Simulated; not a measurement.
**Atomic calculation for Rf**

A free Rf atom in the configuration [Rn] 5f14 6d2 7s2 (high spin). Computed at this level: non-relativistic Kohn-Sham, TPSS, spin-polarised, spherical densities, point nucleus (the in-house radial solver).

## Input file
```
Z 104
configuration [Rn] 5f14 6d2 7s2
relativity non-relativistic
functional tpss,tpss
spin polarised
nucleus point
```

Energies in input and log are in hartree, lengths in bohr.

Hardware: 1 CPU thread, shared host.

The run was one of a batch that the task file lists, launched with:
```bash
python <driver script> task.json out
```

## Output
```
1s      1   1.0000       -4764.33204508
2s      1   1.0000        -846.83762363
2p      1   3.0000        -822.53347218
3s      1   1.0000        -222.00569920
3p      1   3.0000        -209.81824608
3d      1   5.0000        -187.12228760
4s      1   1.0000         -59.58944150
4p      1   3.0000         -53.71025004
4d      1   5.0000         -42.71143039
4f      1   7.0000         -27.30005637
5s      1   1.0000         -13.26834107
5p      1   3.0000         -10.81359140
5d      1   5.0000          -6.42294736
5f      1   7.0000          -1.09249621
6s      1   1.0000          -1.81410960
6p      1   3.0000          -1.12572300
6d      1   2.0000          -0.17575117
7s      1   1.0000          -0.15688851
1s      2   1.0000       -4764.33215518
2s      2   1.0000        -846.83616300
2p      2   3.0000        -822.53242404
3s      2   1.0000        -222.00551070
3p      2   3.0000        -209.81805039
3d      2   5.0000        -187.12154479
4s      2   1.0000         -59.58894992
4p      2   3.0000         -53.70961797
4d      2   5.0000         -42.71047101
4f      2   7.0000         -27.29912039
5s      2   1.0000         -13.26669460
5p      2   3.0000         -10.81210370
5d      2   5.0000          -6.42137833
5f      2   7.0000          -1.08628970
6s      2   1.0000          -1.78623693
6p      2   3.0000          -1.09062178
6d      2   0.0000          -0.13257246
7s      2   1.0000          -0.13365124
Etot -34340.82896665056
Ekin 34334.730546953746
Encl -81493.7235857946
Eh 13350.50671760211
Exc -532.3426454118103
err 3.445313232509515e-07
it 13
```

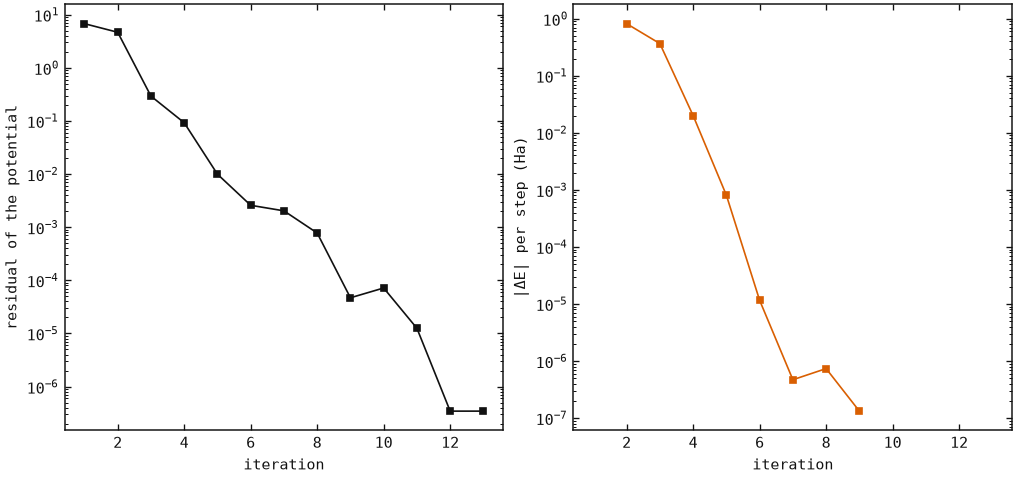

Figure 1. Convergence: residual of the potential and change of the energy from step to step (the smallest changes aren't drawn) against the iteration. The residual falls almost steadily, with no more than small rises or pauses. It goes from 6.8 to 3.4×10⁻⁷ in 13 steps.

## Orbitals

```tsv
orbital	occupation	energy (eV)	⟨r⟩ (bohr)	outer maximum (bohr)
1s down	1	−129644.1	0.01452	0.00965
1s up	1	−129644.1	0.01452	0.00965
2s up	1	−23043.6	0.06051	0.0520
2s down	1	−23043.6	0.06051	0.0520
2p up	3	−22382.3	0.05096	0.0402
2p down	3	−22382.2	0.05096	0.0402
3s up	1	−6041.1	0.1492	0.140
3s down	1	−6041.1	0.1492	0.140
3p up	3	−5709.4	0.1411	0.130
3p down	3	−5709.4	0.1411	0.130
3d up	5	−5091.9	0.1217	0.101
3d down	5	−5091.8	0.1217	0.101
4s up	1	−1621.5	0.3114	0.299
4s down	1	−1621.5	0.3114	0.299
4p up	3	−1461.5	0.3091	0.295
4p down	3	−1461.5	0.3091	0.295
4d up	5	−1162.2	0.3014	0.281
4d down	5	−1162.2	0.3014	0.281
4f up	7	−742.872	0.2813	0.233
4f down	7	−742.847	0.2813	0.233
5s up	1	−361.050	0.6234	0.597
5s down	1	−361.005	0.6234	0.597
5p up	3	−294.253	0.6428	0.609
5p down	3	−294.212	0.6429	0.609
5d up	5	−174.777	0.6934	0.637
5d down	5	−174.735	0.6933	0.637
6s up	1	−49.364	1.410	1.27
6s down	1	−48.606	1.402	1.27
6p up	3	−30.632	1.579	1.39
5f up	7	−29.728	0.8839	0.714
6p down	3	−29.677	1.568	1.38
5f down	7	−29.559	0.8804	0.714
6d up	2	−4.782	2.454	1.84
7s up	1	−4.269	4.028	3.46
7s down	1	−3.637	4.222	3.60
6d down	0	−3.607	2.534	1.83
```

## Slater integrals of the outer shells (hartree)

```csv
integral,value
"F0(7s,7s)",0.2241
"F0(7s,6d)",0.2631
"G2(7s,6d)",0.0681
"F0(7s,5f)",0.2912
"G3(7s,5f)",0.0083
"F0(7s,6p)",0.2802
"G1(7s,6p)",0.0169
"F0(6d,6d)",0.3716
"F2(6d,6d)",0.1900
"F4(6d,6d)",0.1240
"F0(6d,5f)",0.4809
"F2(6d,5f)",0.1249
"F4(6d,5f)",0.0595
"G1(6d,5f)",0.0471
"G3(6d,5f)",0.0393
"G5(6d,5f)",0.0308
"F0(6d,6p)",0.4403
"F2(6d,6p)",0.2095
"G1(6d,6p)",0.2417
"G3(6d,6p)",0.1494
```

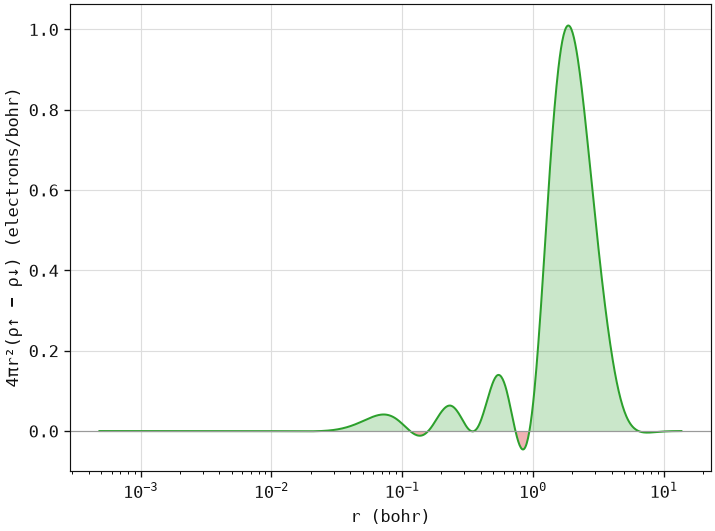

Figure 2. The radial spin density. The curve integrates to 2 unpaired electrons, held by 6d (+2). Its largest value, 1.01 electrons/bohr, lies near r = 1.9 bohr. Regions of the opposite sign hold 0.017 electrons in all, from the polarisation of filled shells. At the nucleus the spin density is −0.170 bohr⁻³.

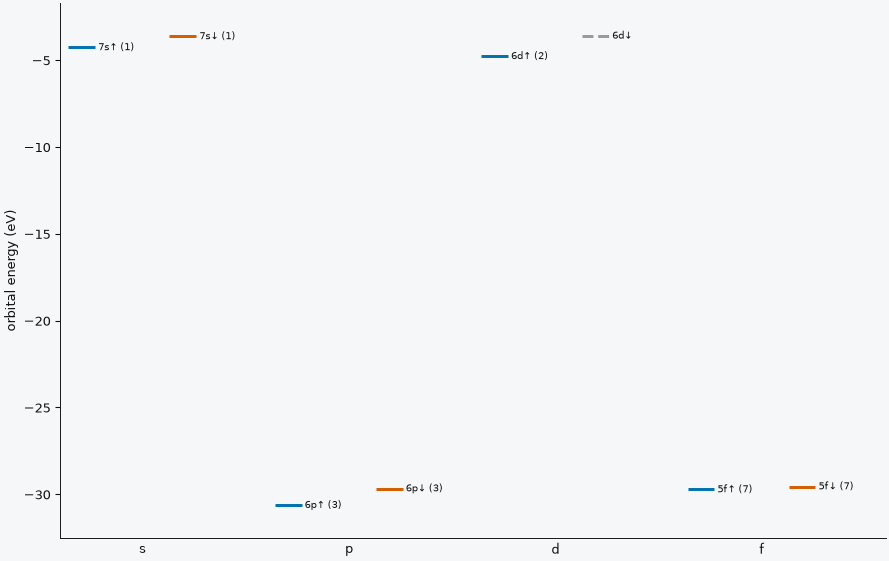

Figure 3. The outer levels are drawn by angular momentum (occupations in brackets, up spins at the left of each column and down spins at the right, empty levels dashed). The highest occupied level is 7s down at −3.64 eV. The highest 3 occupied levels, from the top down, are 7s down (−3.64 eV), 7s up (−4.27 eV), 6d up (−4.78 eV). The lowest empty level drawn is 6d down at −3.61 eV. The largest exchange splitting (down less up) among the shells drawn in both spins is that of 6d, 1.17 eV. The open 6d shell lies under a filled one.

## Results in brief

- outcome: converged
- total energy: −34340.8290 hartree
- kinetic energy: 34334.7305 hartree
- electron–nucleus energy: −81493.7236 hartree
- Hartree energy: 13350.5067 hartree
- exchange–correlation energy: −532.342645 hartree
- radius at density 0.001 e/bohr³: 5.30 bohr
- SCF iterations: 13

## Remarks

Relativity is left out, which matters for an atom this heavy.

Timing: the run behind this needed 0.42 s (wall time) on one thread (processor not recorded).
